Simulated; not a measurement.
# Magnetic order in a calculation of AlFe₃C

AlFe₃C in the cubic space group Pm3̄m. Collinear spins, PBEsol. Arrows show the moments; their direction in space is only a way to draw them. Other atoms are drawn small. Thin lines mark a cell that repeats in the calculation.

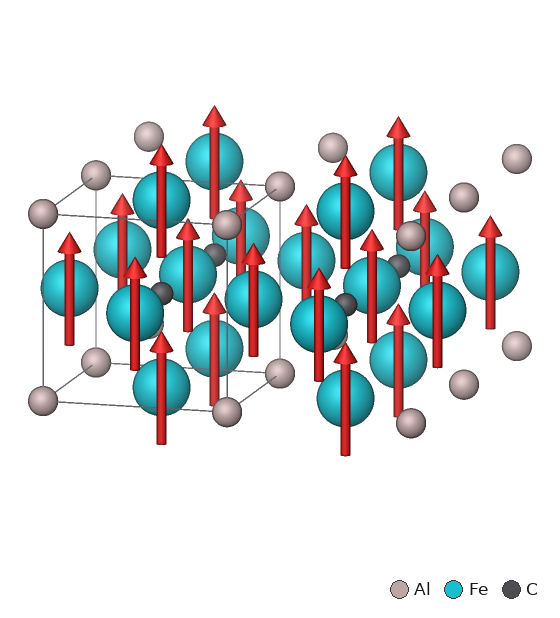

The Fe atoms carry 1.01 μB each, as the program attributes them to the atoms. All Fe moments point the same way: the order is ferromagnetic. Whether this order is the lowest in energy takes runs of other orders to tell.

The run (SCF, PBEsol, spin-polarised, AlFe3C, 5 atoms, k-mesh 10×10×10, cutoff 420 eV) took 9.7 s on 4 threads of Arm Neoverse V1, shared host.
